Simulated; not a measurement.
# NaC: zone-centre modes as displacements

NaC in the orthorhombic space group Immm; a = 4.174 Å, b = 5.431 Å and c = 6.371 Å. Drawn is one of the zone-centre modes. The arrows give direction and relative size of each atom's displacement. Modes computed with PBE by linear response (a plane-wave cutoff of 420 eV and 8 × 8 × 8 k-points), at the computed lattice constants.

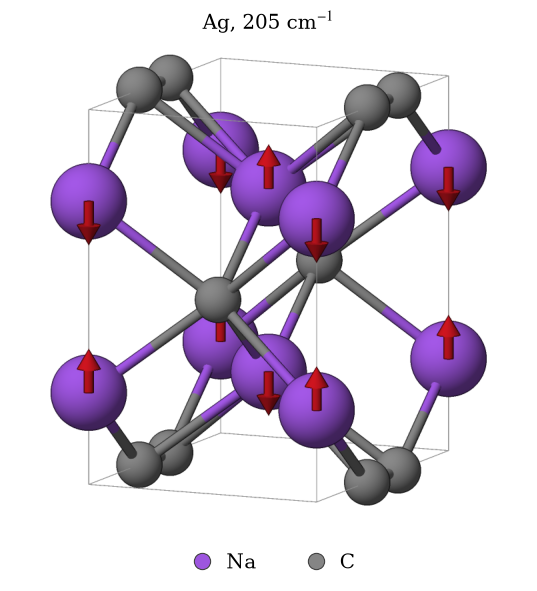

The Ag mode at 205 cm⁻¹: only Na atoms move. It absorbs no infrared light.

Run time: 2.3 min on 2 threads of Arm Neoverse V2, shared host (DFPT phonons, PBE, NaC, 4 atoms, k-mesh 8×8×8, cutoff 420 eV).
